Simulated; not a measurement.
# The (100) face of CsCl-type YZn (8-atom slab): surface electronic structure

Wanted: the bands by layer, the work function or ionisation potential, and valence spectra of the (100) face of CsCl-type YZn (8-atom slab).

Main program and level: unnamed code; DFT, LDA, plane-wave PAW, default files, scalar-relativistic.

## 1. Starting point

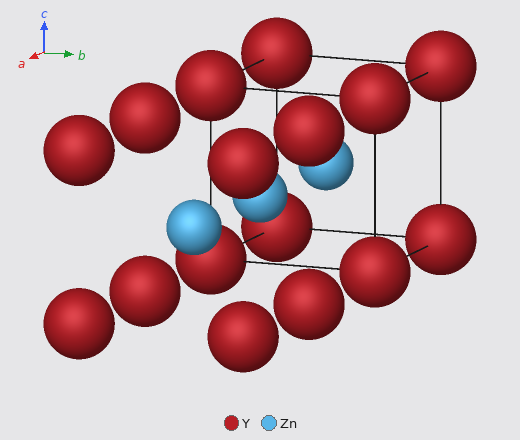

Start, viewed slightly off an axis; yttrium red, zinc blue. 3×1×1 cells are drawn. Some periodic images of atoms are drawn too.

## 2. The crystal that the slab is cut from

The crystal itself, as given and without relaxation, is the reference for what the surface changes.

input.yaml reads:

```yaml
crystal:
  lattice:
    - [3.56, 0.0, 0.0]
    - [0.0, 3.56, 0.0]
    - [0.0, 0.0, 3.56]
  atoms:
    - { symbol: "Y", position: [0.0, 0.0, 0.0] }
    - { symbol: Zn, position: [0.5, 0.5, 0.5] }
kpoints:
  mp_grid: { grid: [12, 12, 12] }
scf:
  occupations: { method: fermi_dirac, width: 0.05 }
  n_extra_bands: 12
hamiltonian:
  xc: lda
  pseudopotentials: { kind: paw }
output:
  forces: true
  stress: true
  efg: { contact_densities: true }
  dos:
    projected: true
    de: 0.05
    e_range: [-30, 12]
    nscf_kmesh: { grid: [16, 16, 16] }
```

Command:

```bash
$ dft run input.yaml --threads 4 --pin off --max-ram 8192MiB --backend cpu --events-out ev --progress --plain --runs-dir out
```

Numbers of over 12 decimals in the logs are rounded to 6 here.

The log of the run:

```text
scf.n_extra_bands = 12 over 12 filled bands (N_el = 23.0): the run solves 24 bands
Y: output.efg is read without spin–orbit coupling, which moves field gradients at and beside such atoms by some per cent and up to a factor of two; PAW files take it under magnetization.noncollinear and magnetization.spin_orbit
Engine: dft, aarch64-unknown-linux-gnu
Pseudopotentials: kind: paw
Pseudopotential: Y, paw, valence charge 11, recommended cutoff 420 eV (normal), Y.paw
Pseudopotential: Zn, paw, valence charge 12, recommended cutoff 420 eV (normal), Zn.paw
Functional definition: SPW92
  exchange = slater_x
  correlation = pw_c
Crystal: 2 atoms, lattice volume = 45.118 Å³
Basis set: ecut = 420 eV, 895 PW (Γ)
Bands: 24, of which v1, the nominal top of the filled ones, is band 12 counted from 1 (11 counted from 0)
Symmetry: 48 space group operations
Space group: Pm-3m (ITA 221), of the structure as read, at distance tolerance 3.6e-5 Å
k-points: 84 of 1728
Non-local potential: Y, projectors of the file, l = 0: 3, l = 1: 2, l = 2: 2, l = 3: 1
Non-local potential: Zn, projectors of the file, l = 0: 2, l = 1: 2, l = 2: 3, l = 3: 1
PAW form: soft (Blöchl's): semilocal exchange-correlation on the pseudo side does not see the compensation charge
PAW frozen core: Y, regenerated for the run's functional, and the local potential with it (the file was generated under x = pbe(κ = 0.804, μ = 0.219515), c = pbe(β = 0.066725))
PAW frozen core: Zn, regenerated for the run's functional, and the local potential with it (the file was generated under x = pbe(κ = 0.804, μ = 0.219515), c = pbe(β = 0.066725))
PAW one-centre angular grid: Y, 590 points (default); XC on 64 Gauss nodes
PAW one-centre angular grid: Zn, 590 points (default); XC on 64 Gauss nodes
Initial density: superposition of atomic densities (neutral atoms: chi_scale 0, normalization atom), corrected by the library's trained network
Initial wavefunctions: pseudopotential atomic-orbital guess
Functional: x = slater, c = lda
SCF iter   1: F=—  HF=-6992.512273 eV  |F-HF|=—  |Δ(HF+E_count)|=         —  Δρ=5.36e-3  dr2=4.31e-3  ethr=1.77e-3  ⟨swp⟩=5.5  Hψ=9356  notcnv=0  defer=170
preconditioner: auto → none  [metal: Δε(μ)=0.014 eV  Ē_g=18.636 eV  σ=0.050 eV  W_gap=0.07  n_scr=6 (ndim 8)  ℏωp=25.3 eV  f_vac=0.000  D(μ)=2.58/eV (n_scr^D=26)  sad-step TF]
SCF iter   2: F=—  HF=-6992.510896 eV  |F-HF|=—  |Δ(HF+E_count)|=   1.38e-3  Δρ=2.58e-3  dr2=1.19e-3  ethr=1.87e-5  ⟨swp⟩=2.0  Hψ=3181  notcnv=0  defer=251
SCF iter   3: F=—  HF=-6992.510942 eV  |F-HF|=—  |Δ(HF+E_count)|=   4.61e-5  Δρ=1.76e-3  dr2=8.07e-4  ethr=5.17e-6  ⟨swp⟩=2.0  Hψ=2638  notcnv=0  defer=251
SCF iter   4: F=—  HF=-6992.510658 eV  |F-HF|=—  |Δ(HF+E_count)|=   2.84e-4  Δρ=2.58e-4  dr2=2.38e-5  ethr=3.51e-6  ⟨swp⟩=2.0  Hψ=2124  notcnv=0  defer=251
SCF iter   5: F=—  HF=-6992.510651 eV  |F-HF|=—  |Δ(HF+E_count)|=   6.22e-6  Δρ=6.18e-5  dr2=1.73e-6  ethr=1.04e-7  ⟨swp⟩=2.1  Hψ=2416  notcnv=0  defer=251
SCF iter   6: F=-6992.510652 eV  HF=-6992.510652 eV  |F-HF|=2.54e-8  |Δ(HF+E_count)|=   3.62e-7  Δρ=1.31e-5  dr2=9.99e-8  ethr=4.35e-10  ⟨swp⟩=7.4  Hψ=9115  notcnv=0
SCF 1 converged in 6 iterations: F = -6992.510652 eV  dr2 = 9.99e-8
  greatest PAW one-centre occupation: 0.992 electrons in one spin orbital (limit 2), on the Y atom at site 0 (counted from 0), in its partial waves of l = 0
NSCF: frozen V_eff on 165 k-points
SCF converged after 6 iterations
Free energy (F): -6992.510652 eV
Harris-Foulkes:  -6992.510652 eV  (|F-HF|=2.54e-8)
Internal energy: -6992.489761 eV  (E = F + TS)
E sigma→0 (E₀):  -6992.500206 eV
Entropy (-TS):   -0.020891 eV (-10.446 meV/atom)
Fermi energy:    10.189675 eV
--- Per-component energies (eV) ---
  E_band       = -68.339014
  E_kinetic    = 436.980827
  E_local      = -2256.947588  (includes V_loc(G=0)·N_el)
  E_nonlocal   = 665.200354
  E_hartree    = 892.956484
  E_xc         = -308.017355
  E_vxc        = -252.936689  (∫ρ·V_xc dr)
  E_paw        = -4475.753135  (= ΣΔE_a)
  E_vpaw       = -446.543183  (= ΣTr[D̂ρ^β])
  E_aug_tail   = -0.000380  (compensation charges beyond the density's cutoff)
  E_ewald      = -1948.795695
  E_core_change = 1.886727  (= ΣΔE_core)
  E_smearing   = -0.020891  (= −TS)
  E_closure    = -0.000000  (closes the sum)
  Σ components = -6992.510652   (vs F -6992.510652, Δ=0.00e0)
--- Forces (eV/Å), atoms counted from 1 ---
  atom   1  Y     -0.00000000     0.00000000    -0.00000000
  atom   2  Zn     0.00000000    -0.00000000     0.00000000
  max |Σ_I F_I| component: 3.18e-29 eV/Å
--- Stress (GPa, compression-positive) ---
       -4.567131      -0.000000       0.000000
        0.000000      -4.567131       0.000000
        0.000000       0.000000      -4.567131
  P = ⅓ Tr σ = -4.5671 GPa (-45.671 kbar)
--- PAW observables at the nuclei: V_zz in 10²¹ V/m², potentials from the cell's mean, atoms counted from 1 ---
  atom   1  Y  V_zz =    -0.000000   η = 0.0000   by run symmetry: forbidden
            electrostatic potential = -5716.343462 V   contact ρ = 441935.062010 e/Å³
  atom   2  Zn V_zz =    -0.000000   η = 0.0000   by run symmetry: forbidden
            electrostatic potential = -3945.516462 V   contact ρ = 165766.908956 e/Å³
--- Band table (eV; the first three rows and the last of 84) ---
  k-point 0: bands = [... 8 lower, 3.2517, 3.2517, 10.1396, 10.1396, 14.4526, 14.4526, 14.4526, 14.8954, ... 8 higher]
  k-point 1: bands = [... 8 lower, 3.2497, 3.2531, 10.1239, 10.1645, 13.7943, 13.7943, 14.4602, 14.5349, ... 8 higher]
  k-point 2: bands = [... 8 lower, 3.2570, 3.5494, 9.9568, 10.2350, 13.0534, 13.0534, 14.0040, 14.4812, ... 8 higher]
  k-point 83: bands = [... 8 lower, 3.3976, 8.3087, 8.3087, 8.3087, 9.6099, 15.4646, 15.4646, 15.4646, ... 8 higher]
```

Wall time 3.5 s (4 threads of Arm Neoverse V1, shared host); peak memory 0.43 GiB; 12 s of CPU time.

In the SCF lines HF is the Harris–Foulkes energy and dr2 the Hartree energy of the density residual, in eV; the loop may stop once dr2 is under the threshold and the program's other checks hold. Hψ counts applications of the Hamiltonian.

Numbers from this step:

```yaml
free_energy: -6992.5107 eV
energy_at_zero_smearing: -6992.5002 eV
smearing_term_ts: 0.02089 eV
fermi_energy: 10.19 eV
symmetry_operations: 48
pressure: -4.567 GPa
zero_of_energy: Fermi level
share_of_occupied_states_in_no_projected_shell: 0.0215 of the occupied states in the window
dos_at_the_fermi_level: 2.992 states/eV/cell
```

The DOS has structure finer than the step of the table below, so its rows give means over 2.5 eV, whole bins alone (the curve runs from -24.3 to 11.9 eV). Peaks (eV: height): total -22.48: 19.0, -6.97: 51.3; Zn 3d -6.97: 50.6; Y 4d 0.03: 2.52, 1.32: 2.41, 1.82: 1.93, 3.02: 2.59; Zn 4s -22.77: 0.137, -4.08: 0.967, 5.42: 0.308, 6.03: 0.340; Y 5s -1.18: 0.437, 1.43: 0.301, 5.42: 0.435, 7.33: 0.502.

* holds the states left over by the projection beside any projected weight of its own, shared among the starred shells. DOS against E, zero at the Fermi level; means over each step; 7 of 8 lines; values in states/eV/cell:

```
E (eV)  total    Zn 3d    Y 4d    Zn 4s     Y 5s    Y 5p*   Zn 4p*
 -22.5   2.40  0.00152  0.0123  0.00859  0.00640        0        0
 -20.0      0        0       0        0        0        0        0
 -17.5      0        0       0        0        0        0        0
 -15.0      0        0       0        0        0        0        0
 -12.5      0        0       0        0        0        0        0
 -10.0      0        0       0        0        0        0        0
  -7.5   4.04     3.95  0.0348   0.0233   0.0326  0.00351   8.8e-4
  -5.0  0.650   0.0150   0.162    0.323    0.133   0.0154  0.00246
  -2.5  0.568  0.00556   0.327   0.0612    0.134   0.0226   0.0187
   0.0   1.45   0.0134    1.09   0.0407   0.0773    0.115    0.109
   2.5   1.93   0.0133    1.48   0.0542    0.125    0.131    0.129
   5.0   1.40  0.00273   0.652    0.201    0.147    0.199    0.198
   7.5   1.25   8.2e-4   0.161   0.0522    0.100    0.467    0.466
  10.0   1.58   2.6e-4  0.0489   0.0190   0.0286    0.744    0.744
```

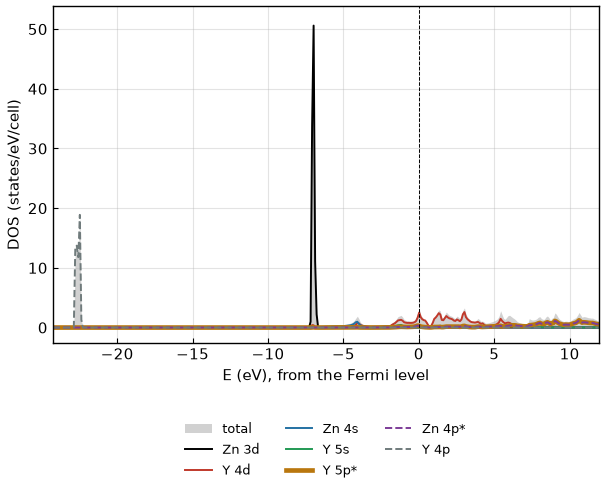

DOS against E.

Simulated valence spectra by photon energy, shown to 13 eV, since a deeper line would dwarf them at some energies; the 100 % can be that line's tail at the edge; this run's widths, added to any smearing of the DOS itself: Gaussian 0.15 eV, Lorentzian 0.2 eV plus 0.05 an eV of depth. Intensity against binding energy, zero at the Fermi level; values in % of the maximum within 13 eV:

```
binding energy (eV)  21.2 eV  150 eV  1486.7 eV  5414.7 eV  8047.8 eV
                  0     63.2   0.864       3.01       5.97       7.89
                  2     26.7   0.667       1.88       6.09       10.5
                  4     35.8    1.60       4.11       17.1       31.3
                  6     9.90    8.17       8.74       13.0       17.9
                  8     8.24    7.92       8.03       8.63       9.16
                 10     1.09   0.930       1.06       1.73       2.30
                 12        -   0.345      0.523       1.41       2.13
```

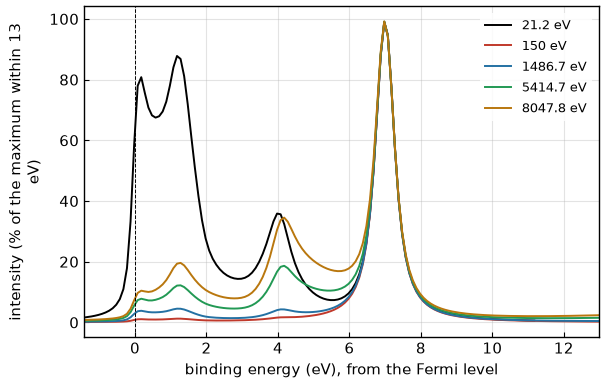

Intensity against binding energy.

Maxima picked by a test of local sharpness, so broad peaks and shoulders can be missing; peaks within 0.45 eV of a curve's cut are left out. Valence peaks, by row:

```
photon energy (eV)  binding energy (eV)  height (% of the maximum within 13 eV)  main shell  its share (%)
              21.2                    7                                     100       Zn 3d          91.35
              21.2                    4                                   36.22        Y 4d          96.41
              21.2                  1.2                                   88.17        Y 4d          98.97
              21.2                 0.15                                   81.69        Y 4d          98.83
               150                    7                                     100       Zn 3d           99.9
              1487                 22.6                                   44.54        Y 4p          99.68
              1487                    7                                     100       Zn 3d          99.34
              1487                  4.1                                   4.324       Zn 4s           36.3
              1487                  1.2                                   4.553        Y 4d          74.59
              5415                 22.6                                   252.3        Y 4p           99.8
              5415                    7                                     100       Zn 3d          96.82
              5415                 4.15                                   18.74       Zn 4s          73.15
              5415                 1.25                                   12.29        Y 4d          43.02
              5415                 0.15                                   7.831        Y 4d          62.81
              8048                 22.6                                     419        Y 4p          99.79
              8048                    7                                     100       Zn 3d          94.16
              8048                 4.15                                   34.64       Zn 4s          79.59
              8048                 1.25                                    19.7        Y 5s           49.5
              8048                 0.15                                   10.46        Y 4d          51.82
```

Recipe: projected DOS times atomic cross section and asymmetry factor (unpolarised light, 45° from the beam), occupied states only, Fermi edge at 300 K, a Lorentzian width of 0.2 eV growing by 0.05 eV per eV of binding energy, and a resolution of 0.15 eV. Curves are cut 10 eV under the photon energy, above any shell that the free atom's threshold puts out of reach, or at the lower edge of the window: 11.2 eV at 21.2 eV, 24.3 eV at 150 eV, 24.3 eV at 1486.7 eV, 24.3 eV at 5414.7 eV and 24.3 eV at 8047.8 eV. Matrix elements of the solid and inelastic losses aren't modelled, nor non-dipole terms, which matter above 3 keV.

How the area divides among the shells (%):

```
shell  21.2 eV  150 eV  1486.7 eV  5414.7 eV  8047.8 eV
 Y 5s      0.2     0.1        0.7        2.0        2.7
 Y 4p      0.0     5.5       46.3       78.0       82.1
 Y 4d     71.6     2.0        4.4        2.0        1.4
Zn 4s      0.1     0.3        1.6        4.1        5.2
Zn 3d     27.8    92.1       46.9       13.6        8.4
```

At this lattice the functional leaves a pressure of -4.6 GPa, which narrows the bands against the functional's own equilibrium. At the Fermi level the DOS is 2.99 states/eV a cell, and on the broadened curves Y 4d holds 78 % of the total there.

[end of part 1 of 4]

[Logs are printed without paths, hosts, clocks, repeated set-up lines and the standing remarks that a program may print on its own settings, such as how far it seeks lower states.]

[Hosts, paths, dates, database ids (printed as entryN), source tags and the programs' standing remarks are cut or masked in the printed files.]

[Maps of the electrostatic potential energy from the program leave out the sawtooth potential of an applied field or a dipole correction, so their vacuum need not be flat; work functions include it.]
